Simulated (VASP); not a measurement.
# Density of states of Al₁₂W

Al₁₂W in the cubic space group Im3̄, a = 7.531 Å. Calculated in VASP with the r²SCAN functional (a plane-wave cutoff of 450 eV and 9 × 9 × 9 k-points). The cell was relaxed with r²SCAN. Zero is the Fermi level.

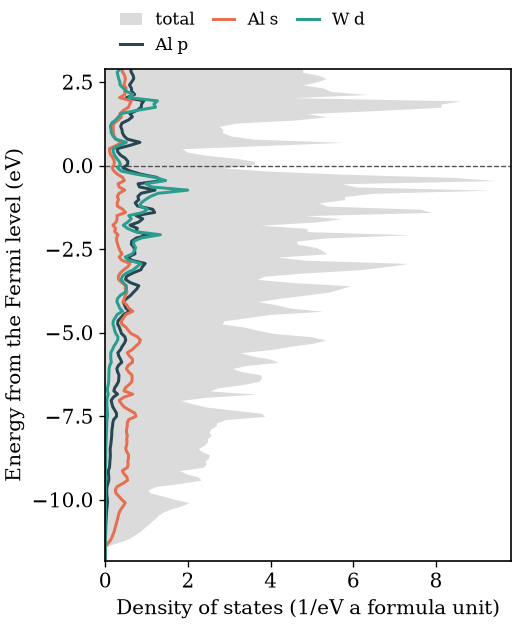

The density of states at the Fermi level is 3.2 per eV and formula unit. By $\gamma = \pi^2 k_B^2 N(E_F)/3$ this means an electronic heat capacity of 7.6 mJ/(mol K²) times the temperature, before electron–phonon coupling raises it. The filled states reach without a break from zero down to about −11.3 eV and hold 42 electrons a formula unit. The run's other 8 electrons a formula unit lie deeper. The curves by orbital count only what lies inside spheres round the atoms. No spin–orbit coupling is included, which for W changes the states noticeably. The structure is taken as given: this run doesn't tell whether it is the form that the compound takes at room conditions.

Measured cost: 17 min on 2 MPI ranks of Intel Xeon Platinum 8259CL at 2.50GHz (Skylake/Cascade Lake), shared host (VASP, SCF and DOS, r2SCAN, Al12W, 13 atoms, k-mesh 9×9×9, cutoff 450 eV).
